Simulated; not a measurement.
**NMR shift of metallic MgCu2 from a Zeeman field**

Aim: the contact shift that conduction electrons give to the nuclei of MgCu2, and how far it is converged.

Program: an electronic-structure code. Level of theory: DFT, PBE, plane-wave PAW, default files (PAW set soft_2), collinear spin, scalar-relativistic. Results are calculated unless marked as measured.

## (1) Set-up

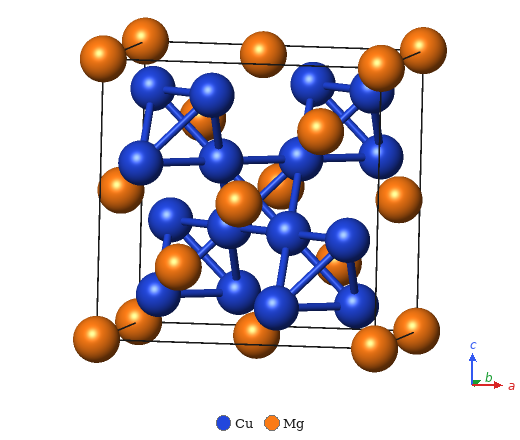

The starting structure, seen slightly off an axis (copper blue, magnesium orange). This picture shows the conventional cell, with its axes. Some periodic images of atoms are drawn too.

The cell is an entry of the Crystallography Open Database; it need not be the form that is stable at ambient conditions.

## (2) The crystal in a Zeeman field

A field acting on the spins alone polarises the electrons at the Fermi level, and through exchange the cores. The spin density that this leaves at a nucleus gives the contact field (2μ₀/3) μB ρ_s, and its ratio to B is the isotropic contact shift K; the spin-dipolar anisotropy is not included. The field, 400 T, is far above laboratory fields so that the moment stands clear of numerical noise; it splits the spins by 46 meV, against a smearing of 100 meV. The net moment comes from states near the Fermi level, so the mesh must be dense.

The input, input.yaml:

```yaml
crystal:
  lattice:
    - [0.0, 3.5105, 3.5105]
    - [3.5105, 0.0, 3.5105]
    - [3.5105, 3.5105, 0.0]
  atoms:
    - { symbol: Cu, position: [0.125, 0.625, 0.125] }
    - { symbol: Cu, position: [0.125, 0.125, 0.625] }
    - { symbol: Cu, position: [0.625, 0.125, 0.125] }
    - { symbol: Cu, position: [0.125, 0.125, 0.125] }
    - { symbol: Mg, position: [0.75, 0.75, 0.75] }
    - { symbol: Mg, position: [0.5, 0.5, 0.5] }
kpoints:
  mp_grid: { grid: [9, 9, 9] }
scf:
  lower_state_search: "off"
  occupations: { method: fermi_dirac, width: 0.1 }
  convergence: { dr2_threshold: 1.0e-10 }
hamiltonian:
  xc: pbe
output:
  efg:
    contact_densities: true
    quadrupole_moments_barn: { Cu: -0.22, Mg: 0.1994 }
  forces: false
  dos: { de: 0.02 }
  write_density: true
  write_potential: true
  elf: true
  volumetric_format: npy
magnetization:
  spin_polarized: true
  magnetic_field: 400
```

The run is started by

```
$ dft run input.yaml --threads 4 --pin off --max-ram 8192MiB --backend cpu --events-out ev --progress --plain --runs-dir out
```

Numbers of over 12 decimals in the logs are rounded to 6 here.

The log of the run:

```text
[a pick of lines, long numbers rounded; other set-up, energy and force rows are left out]
Functional definition: PBE
Basis set: ecut = 420 eV, 1687 PW (Γ)
Symmetry: 48 space group operations
k-points: 35 of 729
SCF iter   1: F=—  HF=-30358.726593 eV  |F-HF|=—  |Δ(HF+E_count)|=         —  Δρ=1.80e-1 (↑1.77e-1 ↓1.80e-1)  dr2=7.94e1  dr2_m=1.28e-3  M=0.054 μB ∫|m|=0.054 μB  β_m=1.00  ethr=3.10e-3  ⟨swp⟩=5.9  Hψ=13319  notcnv=0  defer=17
preconditioner: auto → Kerker (q_TF=auto, 2.776 Å⁻¹)  [metal: Δε(μ)=0.014 eV  Ē_g=6.825 eV  σ=0.100 eV  W_gap=0.03  n_scr=26 (ndim 8)  ℏωp=27.7 eV  f_vac=0.000  D(μ)=2.37/eV (n_scr^D=14)]
SCF iter   2: F=—  HF=-30351.555052 eV  |F-HF|=—  |Δ(HF+E_count)|=    7.17e0  Δρ=3.79e-2 (↑3.65e-2 ↓3.79e-2)  dr2=1.34e0  dr2_m=5.92e-4  M=0.050 μB ∫|m|=0.050 μB  β_m=0.30  ethr=3.10e-3  ⟨swp⟩=3.1  Hψ=10688  notcnv=0  defer=141
SCF iter   3: F=—  HF=-30349.814381 eV  |F-HF|=—  |Δ(HF+E_count)|=    1.74e0  Δρ=2.59e-2 (↑2.59e-2 ↓2.56e-2)  dr2=2.40e0  dr2_m=2.59e-5  M=0.074 μB ∫|m|=0.074 μB  β_m=1.00  ethr=1.39e-3  ⟨swp⟩=2.7  Hψ=8733  notcnv=0  defer=186
SCF iter   4: F=—  HF=-30347.049087 eV  |F-HF|=—  |Δ(HF+E_count)|=    2.77e0  Δρ=3.77e-2 (↑3.07e-2 ↓3.77e-2)  dr2=2.02e-1  dr2_m=9.09e-1  M=3.006 μB ∫|m|=3.006 μB  ethr=1.39e-3  ⟨swp⟩=2.1  Hψ=6789  notcnv=0  defer=183
SCF iter   5: F=—  HF=-30348.805721 eV  |F-HF|=—  |Δ(HF+E_count)|=         —  Δρ=3.47e-2 (↑2.69e-2 ↓3.47e-2)  dr2=2.97e-2  dr2_m=7.41e-1  M=0.644 μB ∫|m|=0.644 μB  β_m=0.30  ethr=2.11e-4  ⟨swp⟩=2.0  Hψ=6101  notcnv=0  defer=181
SCF iter   6: F=—  HF=-30348.999155 eV  |F-HF|=—  |Δ(HF+E_count)|=   1.93e-1  Δρ=3.27e-2 (↑1.45e-2 ↓3.27e-2)  dr2=1.84e-1  dr2_m=4.14e-1  M=0.492 μB ∫|m|=0.492 μB  β_m=0.30  ethr=3.10e-5  ⟨swp⟩=2.0  Hψ=7577  notcnv=0  defer=181
SCF iter   7: F=—  HF=-30349.090221 eV  |F-HF|=—  |Δ(HF+E_count)|=   9.11e-2  Δρ=2.51e-2 (↑9.92e-3 ↓2.51e-2)  dr2=1.36e-1  dr2_m=2.20e-1  M=0.397 μB ∫|m|=0.397 μB  β_m=0.30  ethr=3.10e-5  ⟨swp⟩=1.1  Hψ=4716  notcnv=0  defer=180
SCF iter   8: F=—  HF=-30349.183939 eV  |F-HF|=—  |Δ(HF+E_count)|=   9.37e-2  Δρ=1.57e-2 (↑8.94e-3 ↓1.57e-2)  dr2=3.56e-2  dr2_m=1.17e-1  M=0.323 μB ∫|m|=0.323 μB  β_m=0.30  ethr=3.10e-5  ⟨swp⟩=2.0  Hψ=7703  notcnv=0  defer=180
SCF iter   9: F=—  HF=-30349.201569 eV  |F-HF|=—  |Δ(HF+E_count)|=   1.76e-2  Δρ=1.11e-2 (↑6.81e-3 ↓1.11e-2)  dr2=1.49e-2  dr2_m=6.19e-2  M=0.267 μB ∫|m|=0.267 μB  β_m=0.30  ethr=3.10e-5  ⟨swp⟩=1.0  Hψ=3876  notcnv=0  defer=180
SCF iter  10: F=—  HF=-30349.213385 eV  |F-HF|=—  |Δ(HF+E_count)|=   1.18e-2  Δρ=7.46e-3 (↑5.50e-3 ↓7.46e-3)  dr2=3.86e-3  dr2_m=3.28e-2  M=0.224 μB ∫|m|=0.224 μB  β_m=0.65  ethr=1.55e-5  ⟨swp⟩=1.0  Hψ=3876  notcnv=0  defer=180
[...]
SCF iter  12: F=—  HF=-30349.231862 eV  |F-HF|=—  |Δ(HF+E_count)|=         —  Δρ=9.18e-4 (↑3.14e-4 ↓9.18e-4)  dr2=3.27e-4  dr2_m=2.06e-4  M=0.051 μB ∫|m|=0.051 μB  β_m=0.48  ethr=4.02e-6  ⟨swp⟩=5.1  Hψ=10758  notcnv=0  defer=83
SCF iter  13: F=—  HF=-30349.232096 eV  |F-HF|=—  |Δ(HF+E_count)|=   2.33e-4  Δρ=3.25e-4 (↑2.56e-4 ↓3.25e-4)  dr2=9.98e-6  dr2_m=6.42e-5  M=0.056 μB ∫|m|=0.056 μB  β_m=0.64  ethr=3.41e-7  ⟨swp⟩=2.0  Hψ=6241  notcnv=0  defer=85
SCF iter  14: F=—  HF=-30349.232255 eV  |F-HF|=—  |Δ(HF+E_count)|=   1.59e-4  Δρ=5.61e-4 (↑4.38e-4 ↓5.61e-4)  dr2=4.96e-4  dr2_m=8.06e-6  M=0.062 μB ∫|m|=0.062 μB  β_m=0.64  ethr=1.04e-8  ⟨swp⟩=2.5  Hψ=7538  notcnv=0  defer=85
SCF iter  15: F=—  HF=-30349.232178 eV  |F-HF|=—  |Δ(HF+E_count)|=   7.66e-5  Δρ=6.34e-5 (↑6.34e-5 ↓3.27e-5)  dr2=4.55e-6  dr2_m=1.18e-6  M=0.065 μB ∫|m|=0.065 μB  β_m=0.74  ethr=1.04e-8  ⟨swp⟩=2.3  Hψ=7430  notcnv=0  defer=85
SCF iter  16: F=—  HF=-30349.232182 eV  |F-HF|=—  |Δ(HF+E_count)|=   3.46e-6  Δρ=2.68e-5 (↑2.14e-5 ↓2.68e-5)  dr2=8.41e-7  dr2_m=1.08e-7  M=0.065 μB ∫|m|=0.065 μB  β_m=0.87  ethr=4.74e-9  ⟨swp⟩=2.0  Hψ=5557  notcnv=0  defer=85
[...]
SCF converged after 21 iterations
Magnetization: 0.0657 μB (48.0329 up, 47.9671 down)
Absolute magnetization: 0.0657 μB (∫|ρ↑−ρ↓|, with the PAW one-centre terms)
Per-site moments (μB) at R_I (Å): [(0.0062184, 1.023948), (0.0062184, 1.023948), (0.0062184, 1.023948), (0.0062184, 1.023948), (0.00541802, 1.200686), (0.00541802, 1.200686)]
Free energy (F): -30349.232182 eV
Fermi energy:    12.236402 eV
--- PAW observables at the nuclei: V_zz in 10²¹ V/m², potentials from the cell's mean, atoms counted from 1 ---
  atom   1  Cu V_zz =    -5.616110   η = 0.0000   by run symmetry: allowed   C_q = +29.8753 MHz
            electrostatic potential = -3757.101704 V   contact ρ = 147567.197970 e/Å³   contact ρ_s (e/Å³): all electrons +0.051974, valence +0.061413
  atom   2  Cu V_zz =    -5.616110   η = 0.0000   by run symmetry: allowed   C_q = +29.8753 MHz
            electrostatic potential = -3757.101704 V   contact ρ = 147567.197970 e/Å³   contact ρ_s (e/Å³): all electrons +0.051974, valence +0.061413
  atom   3  Cu V_zz =    -5.616110   η = 0.0000   by run symmetry: allowed   C_q = +29.8753 MHz
            electrostatic potential = -3757.101704 V   contact ρ = 147567.197970 e/Å³   contact ρ_s (e/Å³): all electrons +0.051974, valence +0.061413
  atom   4  Cu V_zz =    -5.616110   η = 0.0000   by run symmetry: allowed   C_q = +29.8753 MHz
            electrostatic potential = -3757.101704 V   contact ρ = 147567.197970 e/Å³   contact ρ_s (e/Å³): all electrons +0.051974, valence +0.061413
  atom   5  Mg V_zz =    +0.000000   η = 0.0000   by run symmetry: forbidden   C_q = +0.0000 MHz
            electrostatic potential = -1105.577244 V   contact ρ = 7799.655568 e/Å³   contact ρ_s (e/Å³): all electrons +0.032477, valence +0.032651
  atom   6  Mg V_zz =    +0.000000   η = 0.0000   by run symmetry: forbidden   C_q = +0.0000 MHz
            electrostatic potential = -1105.577244 V   contact ρ = 7799.655568 e/Å³   contact ρ_s (e/Å³): all electrons +0.032477, valence +0.032651
--- Band table (eV; the first three rows and the last of 70) ---
  k-point 0 ↑: bands = ["-100.4948", "-100.4811", "-100.4811", "-100.4811", "-63.4318", "-63.4280", "-57.9211", "-57.8847", "-57.8847", "-57.8847", "-57.8741", "-57.8741", "-57.8319", "-57.8319", "-57.8319", "-57.7965", "-57.7965", "-57.7965", "-30.1926", "-30.1926", "-30.1926", "-30.1769", "-30.1769", "-30.1769", "3.6013", "7.2852", "8.0016", "8.0016", "8.0016", "8.3325", "8.3325", "8.3325", "8.5931", "8.5931", "9.8667", "9.8667", "9.8667", "9.9567", "9.9567", "9.9851", "9.9851", "9.9851", "10.7005", "10.7005", "10.7005", "12.1051", "12.2926", "12.2926", "12.2926", "15.0661", "15.0661", "15.0915", "15.0915", "15.0915", "16.1618", "18.2603", "18.3361", "18.3361"]
  k-point 1 ↑: bands = ["-100.4945", "-100.4815", "-100.4811", "-100.4811", "-63.4318", "-63.4280", "-57.9187", "-57.8839", "-57.8837", "-57.8837", "-57.8735", "-57.8735", "-57.8330", "-57.8330", "-57.8319", "-57.7998", "-57.7970", "-57.7970", "-30.1927", "-30.1927", "-30.1924", "-30.1771", "-30.1767", "-30.1767", "3.7165", "7.3192", "8.0005", "8.0305", "8.0305", "8.2893", "8.3733", "8.3733", "8.6098", "8.6098", "9.8288", "9.8288", "9.8642", "9.8799", "9.9208", "9.9208", "9.9746", "9.9746", "10.5623", "10.5623", "10.7005", "11.4384", "12.1730", "12.3988", "12.3988", "14.6919", "14.6919", "15.3820", "15.3820", "15.5885", "16.6525", "17.6552", "18.8551", "18.8551"]
  k-point 2 ↑: bands = ["-100.4937", "-100.4823", "-100.4811", "-100.4811", "-63.4315", "-63.4283", "-57.9126", "-57.8816", "-57.8816", "-57.8810", "-57.8712", "-57.8712", "-57.8364", "-57.8364", "-57.8319", "-57.8089", "-57.7981", "-57.7981", "-30.1932", "-30.1932", "-30.1921", "-30.1774", "-30.1763", "-30.1763", "4.0576", "7.3805", "7.9842", "8.1087", "8.1087", "8.1559", "8.4836", "8.4836", "8.6715", "8.6715", "9.6026", "9.6640", "9.6640", "9.8485", "9.8485", "9.8580", "9.9572", "9.9572", "10.2362", "10.2939", "10.2939", "10.7004", "12.1664", "12.5598", "12.5598", "14.2181", "14.2181", "15.7011", "15.9310", "15.9310", "17.3078", "18.7945", "20.1003", "20.1003"]
  k-point 34 ↓: bands = ["-100.4378", "-100.4360", "-100.4301", "-100.4300", "-63.3825", "-63.3820", "-57.8329", "-57.8272", "-57.8228", "-57.8180", "-57.8084", "-57.8074", "-57.8001", "-57.7966", "-57.7901", "-57.7843", "-57.7556", "-57.7537", "-30.1477", "-30.1474", "-30.1384", "-30.1357", "-30.1266", "-30.1263", "6.3995", "7.1455", "7.4737", "7.6998", "8.5245", "8.6389", "8.6682", "8.7117", "8.7886", "8.8074", "9.0659", "9.0916", "9.1464", "9.2913", "9.4667", "9.5540", "9.7244", "9.7645", "9.8660", "9.9173", "10.1538", "10.3290", "10.6068", "10.7419", "13.8938", "14.2656", "15.3894", "16.1905", "19.2378", "19.6155", "20.0273", "20.2588", "21.2131", "21.4200"]
```

Wall time 14 s (4 threads of Arm Neoverse V1, shared host); peak memory 0.61 GiB.

The moment is 0.0657 μB a cell, a spin susceptibility of 15.3 × 10⁻⁶ emu per mole of atoms. With 7.769 T for 1 e/Å³:

```tsv
site	nucleus	contact shift (ppm)	from valence states	rest (mostly cores)
Cu	63Cu	1010	1190	-183
Mg	25Mg	631	634	-3.4
```

The split depends on the files: semicore shells that they treat as valence count in the first part.

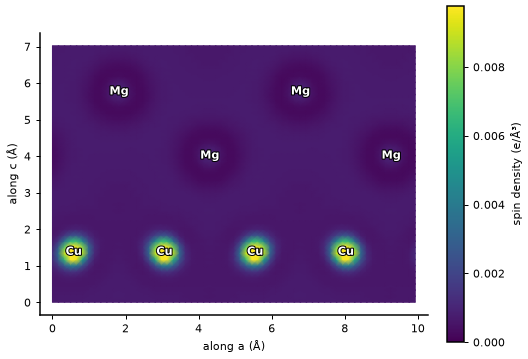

Spin density in the ac plane of a cell with a along [110], b along [-110] and c along [001] of the cube at fractional y = 0.000, with atoms of Cu and Mg within 0.2 Å of it. The map starts off the cell's origin, so that atoms lie inside it.

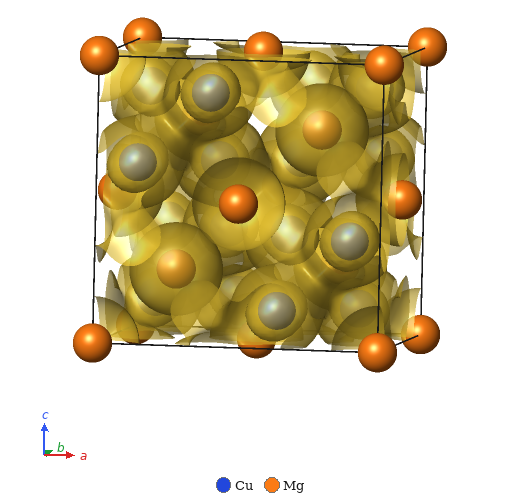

Surface of spin density = 6.6e-4 e/Å³, which holds about 70 % of the integral of its size.

## (3) Is the response linear?

The shift is a ratio that holds only while the moment grows in step with the field, so the field is doubled.

input.yaml, as its differences from that of step 2:

```diff
@@ -25,9 +25,4 @@
   forces: false
-  dos: { de: 0.02 }
-  write_density: true
-  write_potential: true
-  elf: true
-  volumetric_format: npy
 magnetization:
   spin_polarized: true
-  magnetic_field: 400
+  magnetic_field: 800
```

The log of the run:

```text
[a pick of lines, long numbers rounded; other set-up, energy and force rows are left out]
[...]
Basis set: ecut = 420 eV, 1687 PW (Γ)
Symmetry: 48 space group operations
k-points: 35 of 729
[...]
SCF converged after 21 iterations
Magnetization: 0.1313 μB (48.0656 up, 47.9344 down)
Absolute magnetization: 0.1313 μB (∫|ρ↑−ρ↓|, with the PAW one-centre terms)
Per-site moments (μB) at R_I (Å): [(0.012414, 1.023948), (0.012414, 1.023948), (0.012414, 1.023948), (0.012414, 1.023948), (0.010833, 1.200686), (0.010833, 1.200686)]
Free energy (F): -30349.234463 eV
Fermi energy:    12.237251 eV
[...]
atom   1  Cu V_zz =    -5.607171   η = 0.0000   by run symmetry: allowed   C_q = +29.8278 MHz
[...]
atom   2  Cu V_zz =    -5.607171   η = 0.0000   by run symmetry: allowed   C_q = +29.8278 MHz
[...]
atom   3  Cu V_zz =    -5.607171   η = 0.0000   by run symmetry: allowed   C_q = +29.8278 MHz
[...]
atom   4  Cu V_zz =    -5.607171   η = 0.0000   by run symmetry: allowed   C_q = +29.8278 MHz
[...]
atom   5  Mg V_zz =    -0.000000   η = 0.0000   by run symmetry: forbidden   C_q = -0.0000 MHz
[...]
atom   6  Mg V_zz =    -0.000000   η = 0.0000   by run symmetry: forbidden   C_q = -0.0000 MHz
[...]
```

The job ended after 13 s (4 threads; peak memory 0.58 GiB).

The moment goes from 0.0657 to 0.131 μB, a factor of 2.00, and the shift of Cu from 1010 to 1000 ppm. The response is linear on all sites, to 3 % of the larger of shift and valence part or 3 ppm; the largest move is -5 ppm, on Cu.

## (4) How settled the numbers are

Each row names what differs in the settings from the first run, the PAW files staying the same unless named (PBE, default files (PAW set soft_2), mesh 9×9×9, fermi dirac smearing of 0.1 eV, cutoff 420 eV, 400 T). Shifts in ppm; times on 4 threads of Arm Neoverse V1, shared host.

```tsv
run	time	χ_s (10⁻⁶ emu/mol)	Cu	Mg
first run	14 s	15.3	1010	631
mesh 3×3×3	2.3 s	67.9	6920	4180
mesh 11×11×11	19 s	14.5	939	618
volume × 0.960	12 s	15.4	990	623
```

## (5) Summary of results

```
63Cu contact shift  : 1010 ppm
25Mg contact shift  : 631 ppm
spin susceptibility : 15.3 × 10⁻⁶ emu per mole of atoms
```

What this shows: The spin part of the Knight shift is 1010 ppm on Cu and 631 ppm on Mg in the first run. For its size, with shifts under 60 ppm counted as 60, Cu moves most with the settings. The finer mesh 11×11×11 changes the shift of Cu by -7 %; at least one site moves by over 5 %, so the first run is not converged in the mesh. Over the rows of this table on the first cell the shift spans 939 to 6920 ppm on Cu and 618 to 4180 ppm on Mg. 1 further run of this session (failed, refused or on trial settings) is not shown. The orbital shift is left out; on d- and f-block metals such as Cu it can be large.

[Logs are printed without paths, hosts, clocks, repeated set-up lines and the standing remarks that a program may print on its own settings, such as how far it seeks lower states.]

[Hosts, paths, dates, database ids (printed as entryN), source tags and the programs' standing remarks are cut or masked in the printed files.]
